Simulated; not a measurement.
# CdS: vibrational heat capacity

Greenockite (CdS), hexagonal, space group P6₃mc (No. 186); a = 4.165 Å and c = 6.768 Å. The phonons behind the curve were computed with r²SCAN by finite displacements in a 3 × 3 × 2 supercell (a plane-wave cutoff of 500 eV and 9 × 9 × 4 k-points for the unit cell), at the computed lattice constants.

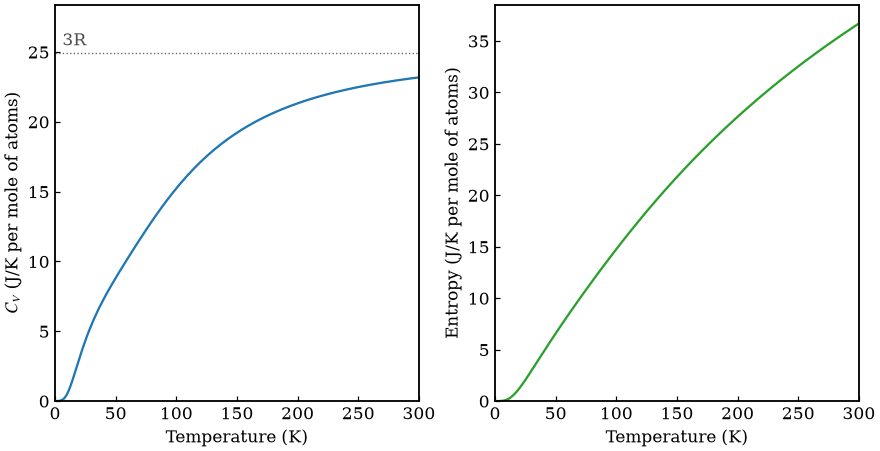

At 300 K the heat capacity is 23.2 J/K per mole of atoms, 93 % of the classical 3R = 24.9. It passes half of the classical value at 77 K. The highest phonon frequency is 296 cm⁻¹, which corresponds to 426 K: far below that temperature the stiffest modes are hardly excited. The vibrational entropy at 300 K is 36.7 J/K per mole of atoms. The calculation is harmonic and at constant volume, so a measured heat capacity at constant pressure lies somewhat higher at high temperature.

The run (finite-displacement phonons and thermal conductivity, r2SCAN, CdS, 4 atoms in the unit cell, k-mesh 9×9×4, cutoff 500 eV, supercell 3×3×2, third-order supercell 3×3×2, dense mesh 13×13×7) took 23 min on 1 × NVIDIA GB200 (shared by up to 2 runs) with 18 threads of Arm Neoverse V2, shared host.
